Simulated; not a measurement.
# C₄H₂F₂Ge: one molecule under many settings

Aim: run C₄H₂F₂Ge under a spread of inputs, and see what each costs and gives.

Method: the settings change from run to run; program: unnamed code, Gaussian basis.

## Step 1: The geometry

An earlier PBE0-D4 in a triple-zeta def2 set relaxation fixed the geometry.

SMILES `C#[C][Ge]([F])([F])[C]#C`, 9 atoms, charge 0, spin multiplicity 1.

Atoms are counted from 1 here; the program's logs count them from 0.

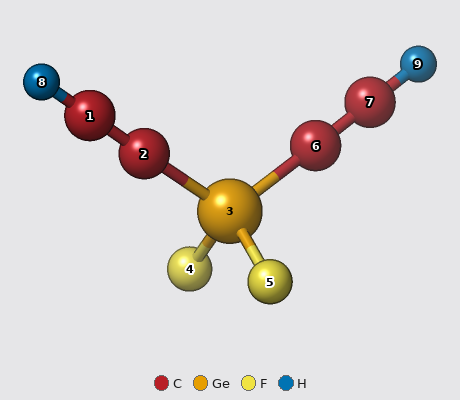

The structure; carbon red, germanium amber, fluorine yellow, hydrogen blue; atoms are numbered from 1 in the order of the file.

## Step 2: BLYP/x2c-TZVPPall

Set apart from the defaults: coordinates scaled by 0.96, D3(BJ) dispersion.

in.yaml reads:

```yaml
crystal:
  periodic: [false, false, false]
  atoms:
    - {symbol: C, position_ang: [0.413875, -2.568412, -0.148842]}
    - {symbol: C, position_ang: [0.318140, -1.444453, -0.395587]}
    - {symbol: Ge, position_ang: [0.163762, 0.310700, -0.748345]}
    - {symbol: F, position_ang: [-0.896117, 0.516836, -1.991159]}
    - {symbol: F, position_ang: [1.602869, 0.871510, -1.318338]}
    - {symbol: C, position_ang: [-0.353875, 1.330217, 0.637827]}
    - {symbol: C, position_ang: [-0.684939, 1.967934, 1.541733]}
    - {symbol: H, position_ang: [0.499757, -3.565919, 0.065696]}
    - {symbol: H, position_ang: [-0.978608, 2.537139, 2.340599]}
basis:
  gaussian: {orbitals: x2c-TZVPPall}
hamiltonian: {xc: {name: BLYP}, dispersion: d3bj}
output: {forces: true}
```

The run is started by

```
$ dft run in.yaml --threads 4 --pin off --events-out ev --progress --plain --max-ram 11315MiB
```

What it wrote (excerpt; [...] marks lines left out):

```text
Functional definition: BLYP
  name "BLYP"
  cite "Becke, Phys. Rev. A 38, 3098 (1988) doi:10.1103/PhysRevA.38.3098"
  cite "Lee, Yang & Parr, Phys. Rev. B 37, 785 (1988) doi:10.1103/PhysRevB.37.785"
[...]
1530 factors; their error is unknown
[...]
mean field -66734.49230277 eV, -2452.4473578633 hartree, gradient 2.6e-5 eV, S^2 0.000000; 0 other end points of the search recorded, 0 dependent functions left out
[...]
reference -66734.49266541 eV, -2452.4473711901 hartree; 38, 38 occupied and 224, 224 virtual orbitals, 1530 factors
Total energy: -66734.94056968 eV, -2452.4638313685 hartree
Relativity: scalar
Atom 0 at     0.413875    -2.568412    -0.148842 Å, force     0.391581    -4.649350     1.031647 eV/Å
Atom 1 at     0.318140    -1.444453    -0.395587 Å, force    -0.338754     4.114886    -0.953825 eV/Å
Atom 2 at     0.163762     0.310700    -0.748345 Å, force    -0.416077    -0.834736     1.972241 eV/Å
Atom 3 at    -0.896117     0.516836    -1.991159 Å, force    -2.512249     0.493826    -2.959901 eV/Å
Atom 4 at     1.602869     0.871510    -1.318338 Å, force     3.416689     1.335289    -1.363580 eV/Å
Atom 5 at    -0.353875     1.330217     0.637827 Å, force     1.214973    -2.297897    -3.346887 eV/Å
Atom 6 at    -0.684939     1.967934     1.541733 Å, force    -1.371896     2.629912     3.746507 eV/Å
Atom 7 at     0.499757    -3.565919     0.065696 Å, force     0.158973    -1.845271     0.396380 eV/Å
Atom 8 at    -0.978608     2.537139     2.340599 Å, force    -0.543240     1.053341     1.477419 eV/Å
Dipole moment:    -0.119136    -0.243407     0.575650 e Å
```

Run time: 2.2 s. Hardware: 4 threads of AMD EPYC 9R14, shared host; peak memory 0.39 GiB.

Largest force 4.779 eV/Å, dipole 3.06 D.

## Step 3: revPBE/aug-cc-pVDZ

Set apart from the defaults: density fitting with cc-pVTZ-jkfit, finite nuclei, D4 dispersion, relativity set to none, the search for lower states set to light.

in.yaml reads:

```yaml
crystal:
  periodic: [false, false, false]
  atoms:
    - {symbol: C, position_ang: [0.431120, -2.675429, -0.155044]}
    - {symbol: C, position_ang: [0.331396, -1.504639, -0.412069]}
    - {symbol: Ge, position_ang: [0.170585, 0.323646, -0.779526]}
    - {symbol: F, position_ang: [-0.933455, 0.538371, -2.074124]}
    - {symbol: F, position_ang: [1.669656, 0.907823, -1.373269]}
    - {symbol: C, position_ang: [-0.368619, 1.385642, 0.664403]}
    - {symbol: C, position_ang: [-0.713478, 2.049931, 1.605972]}
    - {symbol: H, position_ang: [0.520580, -3.714499, 0.068433]}
    - {symbol: H, position_ang: [-1.019384, 2.642853, 2.438124]}
basis:
  gaussian: {orbitals: aug-cc-pVDZ, fitting: {mean_field: cc-pVTZ-jkfit}, nuclear_model: gaussian}
hamiltonian: {xc: {name: revPBE}, dispersion: d4, pseudopotentials: {relativity: none}}
scf: {lower_state_search: light}
```

The command is unchanged.

What it wrote:

```text
Functional definition: revPBE
  name "revPBE"
  cite "Zhang & Yang, Phys. Rev. Lett. 80, 890 (1998) doi:10.1103/PhysRevLett.80.890"
  cite "Perdew, Burke & Ernzerhof, Phys. Rev. Lett. 77, 3865 (1996) doi:10.1103/PhysRevLett.77.3865"
  parameter kappa = 1.245
  parameter beta = 0.06672455060314922
  exchange = pbe_x(kappa = kappa, mu = beta*pi^2/3)
  correlation = pbe_c(beta = beta)
741 factors; integrals over basis functions are off by at most 2.2e-1 eV
mean field evaluation 1: about -66108.1831 eV, gradient 7.9e1 eV
mean field evaluation 2: about -66085.7544 eV, gradient 1.3e2 eV
mean field evaluation 4: about -66122.1748 eV, gradient 2.2e1 eV
mean field evaluation 8: about -66123.3165 eV, gradient 1.5e-1 eV
mean field -66123.31655977 eV, -2429.9870635779 hartree, gradient 7.7e-5 eV, S^2 0.000000; 0 other end points of the search recorded, 0 dependent functions left out
reference -66123.31665917 eV, -2429.9870672308 hartree; 38, 38 occupied and 154, 154 virtual orbitals, 741 factors
Total energy: -66123.92630769 eV, -2430.0094714004 hartree
```

It took 1.2 s on 4 threads of AMD EPYC 9R14, shared host; peak memory 0.29 GiB.

## Step 4: revPBE0/cc-pVTZ-DK

Set apart from the defaults: unrestricted orbitals.

Edit in.yaml of step 3 so:

```diff
@@ -13,4 +13,5 @@
 basis:
-  gaussian: {orbitals: aug-cc-pVDZ, fitting: {mean_field: cc-pVTZ-jkfit}, nuclear_model: gaussian}
-hamiltonian: {xc: {name: revPBE}, dispersion: d4, pseudopotentials: {relativity: none}}
-scf: {lower_state_search: light}
+  gaussian: {orbitals: cc-pVTZ-DK}
+magnetization: {spin_polarized: true, initial_magnetization: 0}
+hamiltonian: {xc: {name: revPBE0}}
+output: {forces: true}
```

Same command.

What it wrote (excerpt; [...] marks lines left out):

```text
Functional definition: revPBE0
  name "revPBE0"
  cite "Zhang & Yang, Phys. Rev. Lett. 80, 890 (1998) doi:10.1103/PhysRevLett.80.890"
  cite "Adamo & Barone, J. Chem. Phys. 110, 6158 (1999) doi:10.1063/1.478522"
  cite "Perdew, Burke & Ernzerhof, Phys. Rev. Lett. 77, 3865 (1996) doi:10.1103/PhysRevLett.77.3865"
[...]
1526 factors; their error is unknown
[...]
mean field -66725.63310714 eV, -2452.1217884290 hartree, gradient 3.6e-5 eV, S^2 0.000000; 0 other end points of the search recorded, 0 dependent functions left out
[...]
reference -66725.63314936 eV, -2452.1217899805 hartree; 38, 38 occupied and 213, 213 virtual orbitals, 1526 factors
Total energy: -66725.63314936 eV, -2452.1217899805 hartree
Relativity: scalar
Atom 0 at     0.431120    -2.675429    -0.155044 Å, force     0.012805    -0.168913     0.038398 eV/Å
Atom 1 at     0.331396    -1.504639    -0.412069 Å, force    -0.004757     0.110724    -0.032492 eV/Å
Atom 2 at     0.170585     0.323646    -0.779526 Å, force    -0.015385    -0.027231     0.063857 eV/Å
Atom 3 at    -0.933455     0.538371    -2.074124 Å, force    -0.038077     0.009139    -0.049255 eV/Å
Atom 4 at     1.669656     0.907823    -1.373269 Å, force     0.053477     0.022165    -0.024711 eV/Å
Atom 5 at    -0.368619     1.385642     0.664403 Å, force     0.035660    -0.056731    -0.093864 eV/Å
Atom 6 at    -0.713478     2.049931     1.605972 Å, force    -0.050999     0.094759     0.136232 eV/Å
Atom 7 at     0.520580    -3.714499     0.068433 Å, force    -0.002742     0.034343    -0.009203 eV/Å
Atom 8 at    -1.019384     2.642853     2.438124 Å, force     0.010017    -0.018256    -0.028961 eV/Å
Dipole moment:    -0.132239    -0.270072     0.638702 e Å
```

Wall time 6 s (4 threads of AMD EPYC 9R14, shared host); peak memory 1 GiB.

Largest force 0.174 eV/Å, dipole 3.39 D, ⟨S²⟩ 0.000.

## Step 5: BCCD(T)/def2-SVP

Options: atoms shaken by 0.03 Å, correlated electrons set to outside_noble_gas, the search for lower states set to full.

in.yaml reads:

```yaml
crystal:
  periodic: [false, false, false]
  atoms:
    - {symbol: C, position_ang: [0.451345, -2.715084, -0.167535]}
    - {symbol: C, position_ang: [0.320228, -1.521912, -0.454682]}
    - {symbol: Ge, position_ang: [0.139864, 0.305559, -0.726649]}
    - {symbol: F, position_ang: [-0.920666, 0.554256, -2.052794]}
    - {symbol: F, position_ang: [1.659643, 0.933907, -1.372351]}
    - {symbol: C, position_ang: [-0.368388, 1.412134, 0.695743]}
    - {symbol: C, position_ang: [-0.674377, 2.077973, 1.596369]}
    - {symbol: H, position_ang: [0.536969, -3.740106, 0.054026]}
    - {symbol: H, position_ang: [-0.983542, 2.662638, 2.494403]}
basis:
  gaussian: {orbitals: def2-SVP}
hamiltonian: {xc: {name: HF}}
correlation: {method: bccd_t, electrons: outside_noble_gas}
scf: {lower_state_search: full}
```

Launched as before.

What it wrote (excerpt; [...] marks lines left out):

```text
Functional definition: HF
  name "HF"
  cite "Fock, Z. Phys. 61, 126 (1930) doi:10.1007/BF01340294"
  parent pbe
[...]
1256 factors; integrals over basis functions are off by at most 1.3e-3 eV
[...]
mean field -66022.64294478 eV, -2426.2873764660 hartree, gradient 1.5e-6 eV, S^2 0.000000; 0 other end points of the search recorded, 0 dependent functions left out; unrestricted orbitals would lower it
20 core orbitals not correlated: weight in the atoms' cores, before any rotation towards them, 0.962 or more for the frozen orbitals, at most 0.029 for the correlated occupied ones
reference -66022.64294478 eV, -2426.2873764660 hartree; 18, 18 occupied and 88, 88 virtual orbitals, 1256 factors
second order -25.82351623 eV of doubles, -0.00000000 eV of singles
cycle   1  -25.57331606 eV  change    2.5e-1 eV  update   1.4e-1
[...]
cycle   9  -26.43874092 eV  change   -2.4e-5 eV  update   3.4e-5
perturbative correction -0.97735046 eV, -0.0359169668 hartree
Total energy: -66050.05903616 eV, -2427.2948992408 hartree
```

It took 7.5 s on 4 threads of AMD EPYC 9R14, shared host; peak memory 0.93 GiB.

## Step 6: wPBEh/aug-cc-pVDZ

Options: charge -1, multiplicity 2, density fitting with cc-pVTZ-jkfit, the search for lower states set to full.

in.yaml reads:

```yaml
crystal:
  periodic: [false, false, false]
  atoms:
    - {symbol: C, position_ang: [0.431120, -2.675429, -0.155044]}
    - {symbol: C, position_ang: [0.331396, -1.504639, -0.412069]}
    - {symbol: Ge, position_ang: [0.170585, 0.323646, -0.779526]}
    - {symbol: F, position_ang: [-0.933455, 0.538371, -2.074124]}
    - {symbol: F, position_ang: [1.669656, 0.907823, -1.373269]}
    - {symbol: C, position_ang: [-0.368619, 1.385642, 0.664403]}
    - {symbol: C, position_ang: [-0.713478, 2.049931, 1.605972]}
    - {symbol: H, position_ang: [0.520580, -3.714499, 0.068433]}
    - {symbol: H, position_ang: [-1.019384, 2.642853, 2.438124]}
basis:
  gaussian: {orbitals: aug-cc-pVDZ, fitting: {mean_field: cc-pVTZ-jkfit}}
total_charge: -1
magnetization: {spin_polarized: true, initial_magnetization: 1}
hamiltonian: {xc: {name: wPBEh}}
scf: {lower_state_search: full}
output: {forces: true}
```

Same command.

What it wrote (excerpt; [...] marks lines left out):

```text
Functional definition: wPBEh
  name "wPBEh"
  cite "Heyd, Scuseria & Ernzerhof, J. Chem. Phys. 118, 8207 (2003) doi:10.1063/1.1564060"
  cite "Krukau, Vydrov, Izmaylov & Scuseria, J. Chem. Phys. 125, 224106 (2006) doi:10.1063/1.2404663"
  cite "Heyd & Scuseria, J. Chem. Phys. 120, 7274 (2004) doi:10.1063/1.1668634"
  cite "Ernzerhof & Perdew, J. Chem. Phys. 109, 3313 (1998) doi:10.1063/1.476928"
  cite "Perdew, Burke & Ernzerhof, Phys. Rev. Lett. 77, 3865 (1996) doi:10.1103/PhysRevLett.77.3865"
  parent pbe
[...]
741 factors; integrals over basis functions are off by at most 2.2e-1 eV
741 factors; integrals over basis functions are off by at most 2.0e-6 eV
[...]
mean field -66114.15803970 eV, -2429.6504941733 hartree, gradient 3.7e-6 eV, S^2 0.750344; 29 other end points of the search recorded, 0 dependent functions left out
[...]
reference -66114.15811582 eV, -2429.6504969706 hartree; 39, 38 occupied and 153, 154 virtual orbitals, 741 factors
Total energy: -66114.15811582 eV, -2429.6504969706 hartree
Atom 0 at     0.431120    -2.675429    -0.155044 Å, force     0.108061    -1.639112     0.321688 eV/Å
Atom 1 at     0.331396    -1.504639    -0.412069 Å, force    -0.086439     1.742428    -0.449012 eV/Å
Atom 2 at     0.170585     0.323646    -0.779526 Å, force    -0.504776    -0.240410     1.873816 eV/Å
Atom 3 at    -0.933455     0.538371    -2.074124 Å, force    -0.493348     0.141180    -0.930718 eV/Å
Atom 4 at     1.669656     0.907823    -1.373269 Å, force     0.855005     0.357183    -0.576376 eV/Å
Atom 5 at    -0.368619     1.385642     0.664403 Å, force     0.504780    -1.144561    -1.546363 eV/Å
Atom 6 at    -0.713478     2.049931     1.605972 Å, force    -0.228474     0.771922     0.904987 eV/Å
Atom 7 at     0.520580    -3.714499     0.068433 Å, force     0.017558    -0.165863     0.052176 eV/Å
Atom 8 at    -1.019384     2.642853     2.438124 Å, force    -0.172366     0.177233     0.349803 eV/Å
Dipole moment:     1.256357    -2.809046    -2.916254 e Å
```

Run time: 3.3 min. Hardware: 4 threads of AMD EPYC 9R14, shared host; peak memory 1.5 GiB.

Largest force 1.989 eV/Å, ⟨S²⟩ 0.750.

(Continued in part 2 of 2.)
